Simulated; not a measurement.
# ZnSe with one H guest: a guest moving over a lattice plane, part 4 of 4

A grid of calculations on ZnSe with one H guest (9 atoms in the cell, cell charge +1), to see where the energy is lowest and how it rises around there.

DFT PBEsol, scalar-relativistic, plane waves, PAW.

## Step 14: All atoms set free at the map's lowest point

input.yaml reads:

```yaml
crystal:
  lattice:
    - [-4.0256375597, -4.0256375597, 0.0]
    - [-4.0256375597, 4.0256375597, 0.0]
    - [4.0256375597, 0.0, -5.5406228226]
  atoms:
    - { symbol: Zn, position: [0.5, 0.5, 0.0] }
    - { symbol: Zn, position: [0.0, 0.0, 0.0] }
    - { symbol: Zn, position: [0.0, 0.5, 0.0] }
    - { symbol: Zn, position: [0.5, 0.0, 0.0] }
    - { symbol: Se, position: [0.1161581573, 0.6161581573, 0.7323163146] }
    - { symbol: Se, position: [0.6161581573, 0.1161581573, 0.7323163146] }
    - { symbol: Se, position: [0.8838418427, 0.8838418427, 0.2676836854] }
    - { symbol: Se, position: [0.3838418427, 0.3838418427, 0.2676836854] }
    - { symbol: H, position: [-0.1250295623, 0.3749704377, -0.4197305536] }
total_charge: 1
basis:
  ecutwfc: 420
kpoints:
  mp_grid: { grid: [6, 6, 6] }
hamiltonian:
  xc: pbesol
  pseudopotentials: { kind: paw, paw: { folder: soft_1 } }
scf:
  occupations: { method: gaussian, width: 0.05 }
output:
  forces: true
  stress: true
  eigenvalues: true
relax:
  adjacent_minimum: "off"
  f_tol: 0.03
  max_steps: 40
```

On the command line:

```
> dft run input.yaml --threads 4 --pin off --max-ram 8192MiB --backend cpu --events-out ev --progress --plain --runs-dir out
```

The log of the run:

```text
Warning: <dir> the record states the generating functional pbe (its physics header spells it `PBE`), which answers neither for hamiltonian.xc's functional nor for the pbesol family's — results may be inconsistent (PPs are generated against a specific XC)
Warning: <dir> the record states the generating functional pbe (its physics header spells it `PBE`), which answers neither for hamiltonian.xc's functional nor for the pbesol family's — results may be inconsistent (PPs are generated against a specific XC)
Warning: <dir> the record states the generating functional pbe (its physics header spells it `PBE`), which answers neither for hamiltonian.xc's functional nor for the pbesol family's — results may be inconsistent (PPs are generated against a specific XC)
Warning: output.stress: scf.convergence.dr2_threshold = 1e-7 eV (the SCF's general default) is looser than the 9e-10 eV advised for a printed stress (1e-10 eV for each atom of the cell: 9). What an SCF threshold leaves in a stress goes as its square root, and in the free energy as the threshold itself, and one threshold admits the most on a small cell: of the crystals measured, under no hybrid functional and no lock of the moments, on runs that ended without the residual-converged pass, on stresses that held no estimate of that error, the worst erred by over 100 MPa in a component at 1e-7 eV an atom and by under 5 at 1e-10. Every solve of this run answers to scf.convergence.dr2_threshold, and the tensor of one is reported: a single SCF on the reported geometry and on this run's grids (its basis.xc_grid and basis.ecutrho_ratio typed), with scf.convergence.dr2_threshold at 9e-10 eV or tighter, prints it and tightens no other solve. Else set scf.convergence.dr2_threshold to 9e-10 eV or tighter. The threshold is an SCF's pass mark: one that does not reach it within its budget of iterations ends unconverged, or closes short of it on a stop that the run arms, and scf.convergence.dr2_threshold's page says what that costs each kind of run
Warning: RAYON_NUM_THREADS=4 ignored (pool sized by the plan → 4); use --threads N
[... 8 set-up lines as earlier in the session ...]
Crystal: 9 atoms, lattice volume = 179.580 Å³
Basis set: ecut = 420 eV, 3539 PW (Γ), exchange–correlation on 80×80×96 points (8 copies of the dense FFT grid, shifted against one another)
Bands: 68, of which v1, the nominal top of the filled ones, is band 56 counted from 1 (55 counted from 0)
[... 2 set-up lines as earlier in the session ...]
k-points: 68 of 216 (time reversal used)
[... 12 set-up lines as earlier in the session ...]
SCF iter   1: F=—  HF=-34850.868137 eV  |F-HF|=—  |Δ(HF+E_count)|=         —  Δρ=9.37e-2  dr2=1.54e1  ethr=3.10e-3  ⟨swp⟩=6.2  Hψ=19460  notcnv=0  defer=48
preconditioner: auto → Resta (q_TF=auto, 2.522 Å⁻¹)  ε∞=4.5  [insulator: Δε(μ)=0.834 eV  Ē_g=12.548 eV  σ=0.050 eV  W_gap=1.00  n_scr=44 (ndim 8)  ℏωp=23.5 eV  f_vac=0.069  D(μ)=0.00/eV (n_scr^D=0)  ε∞_Penn≈4.5]
SCF iter   2: F=—  HF=-34846.919517 eV  |F-HF|=—  |Δ(HF+E_count)|=    3.95e0  Δρ=1.67e-2  dr2=1.20e0  ethr=3.10e-3  ⟨swp⟩=3.0  Hψ=8382  notcnv=0  defer=399
SCF iter   3: F=—  HF=-34846.379848 eV  |F-HF|=—  |Δ(HF+E_count)|=   5.40e-1  Δρ=1.37e-2  dr2=5.18e-1  ethr=1.07e-3  ⟨swp⟩=2.0  Hψ=6887  notcnv=0  defer=399
SCF iter   4: F=—  HF=-34846.321239 eV  |F-HF|=—  |Δ(HF+E_count)|=   5.86e-2  Δρ=7.95e-3  dr2=7.33e-2  ethr=4.62e-4  ⟨swp⟩=3.1  Hψ=8237  notcnv=0  defer=396
SCF iter   5: F=—  HF=-34846.345108 eV  |F-HF|=—  |Δ(HF+E_count)|=   2.39e-2  Δρ=2.29e-3  dr2=7.17e-3  ethr=6.55e-5  ⟨swp⟩=2.0  Hψ=6892  notcnv=0  defer=396
SCF iter   6: F=—  HF=-34846.344059 eV  |F-HF|=—  |Δ(HF+E_count)|=   1.05e-3  Δρ=1.16e-3  dr2=1.70e-3  ethr=6.40e-6  ⟨swp⟩=2.0  Hψ=8053  notcnv=0  defer=396
SCF iter   7: F=—  HF=-34846.344348 eV  |F-HF|=—  |Δ(HF+E_count)|=   2.89e-4  Δρ=5.33e-4  dr2=3.85e-4  ethr=1.52e-6  ⟨swp⟩=2.0  Hψ=6403  notcnv=0  defer=396
SCF iter   8: F=—  HF=-34846.344581 eV  |F-HF|=—  |Δ(HF+E_count)|=   2.33e-4  Δρ=2.80e-4  dr2=8.85e-5  ethr=3.44e-7  ⟨swp⟩=2.0  Hψ=6404  notcnv=0  defer=396
SCF iter   9: F=-34846.344585 eV  HF=-34846.344576 eV  |F-HF|=8.65e-6  |Δ(HF+E_count)|=   4.67e-6  Δρ=5.99e-5  dr2=4.93e-6  ethr=2.01e-8  ⟨swp⟩=12.3  Hψ=25979  notcnv=0
SCF 1 converged in 9 iterations: F = -34846.344585 eV  dr2 = 4.93e-6
relax step   1: F+E_penalty+E_count = -34846.34458499 eV  Δ(F+E_penalty+E_count) = +0.000e0 eV  max|allowed force component| = 1.102e0 eV/Å  Δτ_max = 0.0000 Å  (9 SCF iters, dr2 threshold 2.25e-5 eV, accepted)
Initial density: handed on by an earlier stage of this run
Initial wavefunctions: those handed on with the density
iter 1 solved again at ethr=9.53e-5 eV; its pass at ethr=3.10e-3 eV (dr2=1.07e-1 eV) is discarded
SCF iter   1: F=—  HF=-34846.599938 eV  |F-HF|=—  |Δ(HF+E_count)|=         —  Δρ=1.02e-2  dr2=1.09e-1  ethr=9.53e-5  ⟨swp⟩=1.0  Hψ=16938  notcnv=0  defer=214
preconditioner: auto → Resta (q_TF=auto, 2.522 Å⁻¹)  ε∞=5.7  [insulator: Δε(μ)=1.272 eV  Ē_g=10.827 eV  σ=0.050 eV  W_gap=1.00  n_scr=44 (ndim 8)  ℏωp=23.5 eV  f_vac=0.117  D(μ)=0.00/eV (n_scr^D=0)  ε∞_Penn≈5.7]
SCF iter   2: F=—  HF=-34846.568276 eV  |F-HF|=—  |Δ(HF+E_count)|=   3.17e-2  Δρ=5.35e-3  dr2=2.83e-2  ethr=9.53e-5  ⟨swp⟩=2.0  Hψ=6784  notcnv=0  defer=214
SCF iter   3: F=—  HF=-34846.560054 eV  |F-HF|=—  |Δ(HF+E_count)|=   8.22e-3  Δρ=1.83e-3  dr2=3.09e-3  ethr=2.52e-5  ⟨swp⟩=2.0  Hψ=6784  notcnv=0  defer=214
SCF iter   4: F=—  HF=-34846.558466 eV  |F-HF|=—  |Δ(HF+E_count)|=   1.59e-3  Δρ=4.51e-4  dr2=4.03e-4  ethr=2.76e-6  ⟨swp⟩=2.0  Hψ=6418  notcnv=0  defer=238
SCF iter   5: F=-34846.558479 eV  HF=-34846.558479 eV  |F-HF|=2.71e-7  |Δ(HF+E_count)|=   1.32e-5  Δρ=8.77e-5  dr2=3.68e-5  ethr=6.78e-8  ⟨swp⟩=8.7  Hψ=22635  notcnv=0
SCF 2 converged in 5 iterations: F = -34846.558479 eV  dr2 = 3.68e-5
relax step   2: F+E_penalty+E_count = -34846.55847918 eV  Δ(F+E_penalty+E_count) = -2.139e-1 eV  max|allowed force component| = 6.036e-1 eV/Å  Δτ_max = 0.1788 Å  (5 SCF iters, dr2 threshold 7.59e-5 eV, accepted)
SCF iter   1: F=—  HF=-34846.707925 eV  |F-HF|=—  |Δ(HF+E_count)|=         —  Δρ=1.19e-2  dr2=1.38e-1  ethr=1.31e-3  ⟨swp⟩=5.5  Hψ=13441  notcnv=0  defer=240
preconditioner: auto → Resta (q_TF=auto, 2.522 Å⁻¹)  ε∞=5.7  [insulator: Δε(μ)=1.498 eV  Ē_g=10.885 eV  σ=0.050 eV  W_gap=1.00  n_scr=44 (ndim 8)  ℏωp=23.5 eV  f_vac=0.119  D(μ)=0.00/eV (n_scr^D=0)  ε∞_Penn≈5.7]
SCF iter   2: F=—  HF=-34846.669793 eV  |F-HF|=—  |Δ(HF+E_count)|=   3.81e-2  Δρ=6.27e-3  dr2=3.70e-2  ethr=1.23e-4  ⟨swp⟩=2.0  Hψ=6452  notcnv=0  defer=424
SCF iter   3: F=—  HF=-34846.660145 eV  |F-HF|=—  |Δ(HF+E_count)|=   9.65e-3  Δρ=2.06e-3  dr2=3.82e-3  ethr=3.30e-5  ⟨swp⟩=2.0  Hψ=6768  notcnv=0  defer=424
SCF iter   4: F=—  HF=-34846.658159 eV  |F-HF|=—  |Δ(HF+E_count)|=   1.99e-3  Δρ=5.20e-4  dr2=5.05e-4  ethr=3.41e-6  ⟨swp⟩=2.0  Hψ=6376  notcnv=0  defer=424
SCF iter   5: F=—  HF=-34846.658183 eV  |F-HF|=—  |Δ(HF+E_count)|=   2.36e-5  Δρ=1.22e-4  dr2=4.56e-5  ethr=4.51e-7  ⟨swp⟩=2.0  Hψ=6492  notcnv=0  defer=424
SCF iter   6: F=-34846.658190 eV  HF=-34846.658194 eV  |F-HF|=3.81e-6  |Δ(HF+E_count)|=   1.15e-5  Δρ=6.33e-5  dr2=9.39e-6  ethr=2.03e-8  ⟨swp⟩=9.9  Hψ=21149  notcnv=0
SCF 3 converged in 6 iterations: F = -34846.658190 eV  dr2 = 9.39e-6
relax step   3: F+E_penalty+E_count = -34846.65819025 eV  Δ(F+E_penalty+E_count) = -9.971e-2 eV  max|allowed force component| = 1.701e-1 eV/Å  Δτ_max = 0.1947 Å  (6 SCF iters, dr2 threshold 2.28e-5 eV, accepted)
[... from here on, the SCF cycles and remarks between the steps are left out ...]
relax step   4: F+E_penalty+E_count = -34846.67396253 eV  Δ(F+E_penalty+E_count) = -1.577e-2 eV  max|allowed force component| = 1.106e-1 eV/Å  Δτ_max = 0.0713 Å  (6 SCF iters, dr2 threshold 2.30e-6 eV, accepted)
relax step   5: F+E_penalty+E_count = -34846.67871841 eV  Δ(F+E_penalty+E_count) = -4.756e-3 eV  max|allowed force component| = 6.426e-2 eV/Å  Δτ_max = 0.0462 Å  (6 SCF iters, dr2 threshold 9.72e-7 eV, accepted)
relax step   6: F+E_penalty+E_count = -34846.67961942 eV  Δ(F+E_penalty+E_count) = -9.010e-4 eV  max|allowed force component| = 7.722e-2 eV/Å  Δτ_max = 0.0429 Å  (6 SCF iters, dr2 threshold 1.39e-6 eV, accepted)
relax step   7: F+E_penalty+E_count = -34846.68293636 eV  Δ(F+E_penalty+E_count) = -3.317e-3 eV  max|allowed force component| = 3.531e-2 eV/Å  Δτ_max = 0.0421 Å  (6 SCF iters, dr2 threshold 2.01e-6 eV, accepted)
relax step   8: F+E_penalty+E_count = -34846.68457978 eV  Δ(F+E_penalty+E_count) = -1.643e-3 eV  max|allowed force component| = 7.512e-2 eV/Å  Δτ_max = 0.0869 Å  (8 SCF iters, accepted)
relax step   9: F+E_penalty+E_count = -34846.68636357 eV  Δ(F+E_penalty+E_count) = -1.784e-3 eV  max|allowed force component| = 1.716e-2 eV/Å  Δτ_max = 0.0426 Å  (6 SCF iters, dr2 threshold 1.18e-6 eV, accepted)
relax step  10: F+E_penalty+E_count = -34846.68636369 eV  Δ(F+E_penalty+E_count) = -1.127e-7 eV  max|allowed force component| = 1.713e-2 eV/Å  Δτ_max = 0.0000 Å  (3 SCF iters, accepted)
SCF iter   1: F=—  HF=-34846.687397 eV  |F-HF|=—  |Δ(HF+E_count)|=         —  Δρ=1.72e-3  dr2=2.50e-3  ethr=3.23e-5  ⟨swp⟩=3.1  Hψ=9451  notcnv=0  defer=413
preconditioner: auto → Resta (q_TF=auto, 2.522 Å⁻¹)  ε∞=5.7  [insulator: Δε(μ)=1.556 eV  Ē_g=10.845 eV  σ=0.050 eV  W_gap=1.00  n_scr=44 (ndim 8)  ℏωp=23.5 eV  f_vac=0.113  D(μ)=0.00/eV (n_scr^D=0)  ε∞_Penn≈5.7]
SCF iter   2: F=—  HF=-34846.686884 eV  |F-HF|=—  |Δ(HF+E_count)|=   5.13e-4  Δρ=9.44e-4  dr2=7.66e-4  ethr=2.24e-6  ⟨swp⟩=1.0  Hψ=5373  notcnv=0  defer=413
SCF iter   3: F=—  HF=-34846.686707 eV  |F-HF|=—  |Δ(HF+E_count)|=   1.77e-4  Δρ=1.04e-4  dr2=1.62e-5  ethr=6.84e-7  ⟨swp⟩=2.3  Hψ=6614  notcnv=0  defer=413
SCF iter   4: F=—  HF=-34846.686718 eV  |F-HF|=—  |Δ(HF+E_count)|=   1.06e-5  Δρ=8.68e-5  dr2=8.65e-6  ethr=1.44e-8  ⟨swp⟩=2.0  Hψ=8019  notcnv=0  defer=413
SCF iter   5: F=—  HF=-34846.686715 eV  |F-HF|=—  |Δ(HF+E_count)|=   2.45e-6  Δρ=1.79e-5  dr2=7.91e-7  ethr=7.72e-9  ⟨swp⟩=2.0  Hψ=6387  notcnv=0  defer=413
SCF iter   6: F=—  HF=-34846.686715 eV  |F-HF|=—  |Δ(HF+E_count)|=   9.29e-8  Δρ=7.21e-6  dr2=1.78e-7  ethr=7.06e-10  ⟨swp⟩=2.0  Hψ=8018  notcnv=0  defer=413
SCF iter   7: F=-34846.686716 eV  HF=-34846.686716 eV  |F-HF|=2.74e-9  |Δ(HF+E_count)|=   5.24e-8  Δρ=3.45e-6  dr2=3.23e-8  ethr=8.93e-11  ⟨swp⟩=10.0  Hψ=20569  notcnv=0
SCF 11 converged in 7 iterations: F = -34846.686716 eV  dr2 = 3.23e-8
relax step  11: F+E_penalty+E_count = -34846.68671552 eV  Δ(F+E_penalty+E_count) = -3.518e-4 eV  max|allowed force component| = 1.434e-2 eV/Å  Δτ_max = 0.0428 Å  (7 SCF iters, accepted)
SCF converged after 7 iterations
Free energy (F): -34846.686716 eV
Harris-Foulkes:  -34846.686716 eV  (|F-HF|=2.74e-9)
Internal energy: -34846.686716 eV  (E = F + TS)
E sigma→0 (E₀):  -34846.686716 eV
Fermi energy:    7.404130 eV
--- Per-component energies (eV) ---
  E_band       = -1566.508656
  E_kinetic    = 1034.080165
  E_local      = -19828.780128  (includes V_loc(G=0)·N_el)
  E_nonlocal   = 1872.305060
  E_hartree    = 9177.946840
  E_xc         = -648.136709
  E_vxc        = -565.211540  (∫ρ·V_xc dr)
  E_paw        = -15784.689929  (= ΣΔE_a)
  E_vpaw       = -2434.791111  (= ΣTr[D̂ρ^β])
  E_aug_tail   = -0.003323  (compensation charges beyond the density's cutoff)
  E_ewald      = -10676.631923
  E_core_change = 7.223231  (= ΣΔE_core)
  E_smearing   = -0.000000  (= −TS)
  E_closure    = 0.000000  (closes the sum)
  E_deformation_potential = 12.577642  (in the stress; not in F)
  Σ components = -34846.686716   (vs F -34846.686716, Δ=0.00e0)
--- Forces (eV/Å), atoms counted from 1 ---
  atom   1  Zn    -0.00464718     0.00900024     0.00129520
  atom   2  Zn    -0.00464718    -0.00900024     0.00129520
  atom   3  Zn     0.00010524     0.00000000    -0.00315582
  atom   4  Zn     0.00289434     0.00000000    -0.00810582
  atom   5  Se     0.01045151     0.00000000    -0.00029655
  atom   6  Se     0.00281016     0.00000000     0.01432873
  atom   7  Se    -0.00190110    -0.00608999    -0.00276742
  atom   8  Se    -0.00190110     0.00608999    -0.00276742
  atom   9  H     -0.00318853     0.00000000     0.00009207
  max |Σ_I F_I| component: 8.18e-5 eV/Å
--- Stress (GPa, compression-positive) ---
        1.256668      -0.000000       0.093634
       -0.000000       2.093892      -0.000000
        0.093637      -0.000000       0.846650
  P = ⅓ Tr σ = 1.3991 GPa (13.991 kbar)
--- Band table (eV; the first three rows and the last of 68) ---
  k-point 0: bands = ["-40.9820", "-40.9457", "-40.9283", "-40.8496", "-40.8487", "-40.3096", "-40.3093", "-40.3049", "-40.3048", "-40.2977", "-40.2976", "-40.2909", "-40.2908", "-40.2889", "-40.2889", "-40.1470", "-40.1374", "-40.1368", "-40.1133", "-40.1098", "-7.0931", "-6.0889", "-5.6046", "-5.4703", "-0.4865", "-0.3956", "-0.3711", "-0.2683", "-0.2041", "-0.1669", "-0.0946", "0.0848", "0.1447", "0.1467", "0.1889", "0.2384", "0.2844", "0.3087", "0.3684", "0.3702", "0.4112", "0.4140", "0.4778", "0.6770", "1.2595", "2.4063", "2.4285", "2.5798", "3.5005", "3.5627", "4.0526", "4.2501", "4.3066", "6.1373", "6.5858", "6.6267", "8.1816", "8.5942", "9.3462", "10.5607", "11.1110", "11.5087", "12.0144", "12.0351", "12.2775", "12.5300", "13.4165", "14.6088"]
  k-point 1: bands = ["-40.9820", "-40.9457", "-40.9283", "-40.8496", "-40.8487", "-40.3096", "-40.3093", "-40.3049", "-40.3048", "-40.2977", "-40.2976", "-40.2909", "-40.2908", "-40.2889", "-40.2889", "-40.1470", "-40.1374", "-40.1368", "-40.1133", "-40.1098", "-7.0432", "-6.1218", "-5.6064", "-5.5151", "-0.4827", "-0.4008", "-0.3845", "-0.2730", "-0.2061", "-0.1787", "-0.0999", "0.0648", "0.1210", "0.1482", "0.1805", "0.2379", "0.2778", "0.3056", "0.3589", "0.3730", "0.4090", "0.4142", "0.4788", "0.6759", "1.3470", "2.3105", "2.3207", "2.7990", "3.6728", "3.7831", "4.1488", "4.3466", "4.3951", "5.8102", "6.2877", "6.4754", "8.5112", "8.8208", "9.5420", "10.0981", "10.5335", "10.8978", "11.3482", "11.9622", "12.3061", "12.5056", "14.0631", "15.4664"]
  k-point 2: bands = ["-40.9820", "-40.9457", "-40.9283", "-40.8496", "-40.8487", "-40.3096", "-40.3093", "-40.3049", "-40.3048", "-40.2977", "-40.2976", "-40.2909", "-40.2908", "-40.2889", "-40.2889", "-40.1470", "-40.1374", "-40.1368", "-40.1133", "-40.1098", "-6.9199", "-6.2174", "-5.6100", "-5.5975", "-0.4824", "-0.4119", "-0.4028", "-0.2821", "-0.2099", "-0.2017", "-0.1214", "0.0391", "0.0896", "0.1515", "0.1642", "0.2354", "0.2660", "0.2992", "0.3396", "0.3761", "0.4057", "0.4144", "0.4800", "0.6738", "1.4731", "2.1718", "2.3527", "3.0853", "4.0426", "4.1671", "4.3535", "4.5929", "4.6041", "5.2262", "5.8727", "6.1571", "8.6910", "9.0091", "9.3907", "9.8290", "9.9985", "10.3807", "10.3998", "11.5269", "12.5813", "13.0002", "14.5287", "14.8368"]
  k-point 67: bands = ["-40.9820", "-40.9457", "-40.9283", "-40.8496", "-40.8487", "-40.3095", "-40.3093", "-40.3049", "-40.3048", "-40.2976", "-40.2976", "-40.2909", "-40.2909", "-40.2889", "-40.2889", "-40.1470", "-40.1374", "-40.1368", "-40.1133", "-40.1098", "-6.7485", "-5.9514", "-5.8731", "-5.7589", "-0.3153", "-0.2286", "-0.1820", "-0.1322", "-0.1004", "0.0354", "0.0720", "0.0949", "0.1053", "0.1472", "0.1932", "0.2313", "0.2318", "0.2370", "0.2469", "0.2790", "0.3069", "0.3325", "0.3481", "0.3867", "0.6913", "1.5226", "1.8621", "1.9820", "3.4808", "4.4817", "5.4273", "5.5102", "5.6156", "5.6607", "5.9376", "6.0501", "8.6134", "9.1510", "10.1320", "10.3916", "10.7102", "11.8009", "12.3933", "12.5240", "12.7859", "13.0060", "13.2075", "13.5785"]
--- Relaxed structure (11 steps of the walk, 11 accepted, 0 SCFs on fresh bases) ---
  F+E_penalty+E_count = -34846.68671552 eV   max|allowed force component| = 1.434e-2 eV/Å
  atoms:
    - { symbol: Zn, position: [0.4802057217206319, 0.4925594938504748, -0.009194649832877367] }
    - { symbol: Zn, position: [-0.0074405061495252224, -0.019794278279368117, -0.009194649832877367] }
    - { symbol: Zn, position: [-0.011270194732894987, 0.488729805267105, -0.0036022202780894457] }
    - { symbol: Zn, position: [0.5710575323587452, 0.07105753235874526, 0.060504750447061655] }
    - { symbol: Se, position: [0.1161246205866727, 0.6161246205866726, 0.7187614811125159] }
    - { symbol: Se, position: [0.6090376617670884, 0.1090376617670884, 0.7305846519308593] }
    - { symbol: Se, position: [0.8701221731976789, 0.8619736456565668, 0.26650684564845734] }
    - { symbol: Se, position: [0.36197364565656676, 0.3701221731976789, 0.26650684564845734] }
    - { symbol: H, position: [-0.11484021670496389, 0.3851597832950361, -0.4406036084435074] }
```

Run time: 3.6 min. Hardware: 4 threads of Arm Neoverse V2, shared host; peak memory 0.95 GiB.

The steps of the relaxation:

| step | energy from step 1 (eV/cell) | largest force component (eV/Å) |
| --- | --- | --- |
| 1 | 0.0000 | 1.1023 |
| 2 | -0.2139 | 0.6036 |
| 3 | -0.3136 | 0.1701 |
| 4 | -0.3294 | 0.1106 |
| 5 | -0.3341 | 0.0643 |
| 6 | -0.3350 | 0.0772 |
| 7 | -0.3384 | 0.0353 |
| 8 | -0.3400 | 0.0751 |
| 9 | -0.3418 | 0.0172 |
| 10 | -0.3418 | 0.0171 |
| 11 | -0.3421 | 0.0143 |

Step 1 is the start.

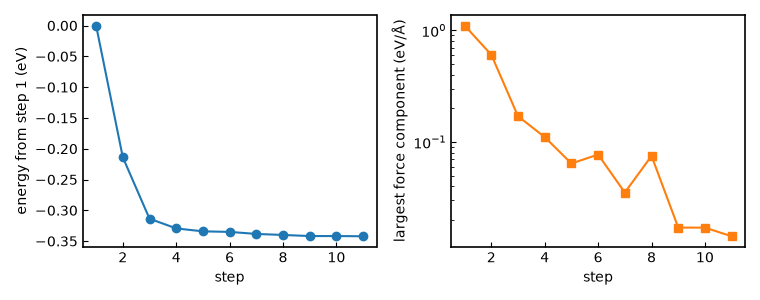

Energy and largest force along the relaxation.

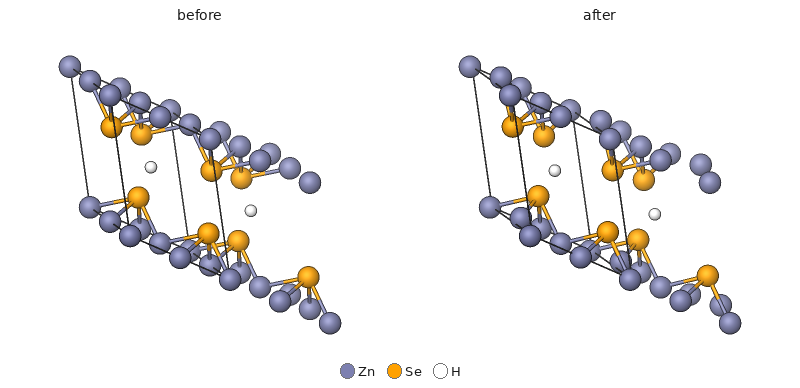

The structure before (left) and after (right) the relaxation, drawn at the same scale.

## Step 15: Results

This closing draws on all 4 parts.

| quantity | value |
| --- | --- |
| lowest point | (2/6, 0/6) of the map's two axes [nearest 1 Se at 1.57 Å] |
| highest computed point (blank points may lie higher) | (0/6, 1/6) of the map's two axes, 4.54 eV above the lowest |
| largest force on an atom (eV/Å) | 0.5 at (4/6, 0/6) of the map's two axes to 21.3 at (0/6, 1/6) of the map's two axes; 1.3 at the lowest point |
| time for all points | 15 min on 4 threads, shared host |
| step 3, run with total_charge 0, occupations.width 0.005, lower_state_search standard, ecutwfc left out (against step 2) | converged, 15 SCF cycles; not a sound result |
| step 8, run with preconditioner ldos, ecutwfc left out (against step 7) | 0.0 meV/atom |

In words: The lowest computed point is at (2/6, 0/6) of the map's two axes [nearest 1 Se at 1.57 Å]. Relaxing all atoms from the lowest point lowers the energy by a further 0.34 eV. The highest computed point, (0/6, 1/6) of the map's two axes [nearest 1 Zn at 1.06 Å], lies 4.54 eV above the lowest. The gap closes in part of the range. The cell is charged on a uniform background, without a charge correction. The host is rigid and the atom is kept to this plane, so wells and barriers of the map are not those of diffusion. The cell is charged and small, and no correction for images or background is made. Spin polarisation is off in the runs that give these values; a magnetic solution could lie lower. Where forces pass 15 eV/Å atoms stand far too close, the PAW spheres overlap strongly and those numbers are rough.

These are semilocal Kohn-Sham gaps, which aren't the measured quantity. Such gaps usually fall short of the measured ones.
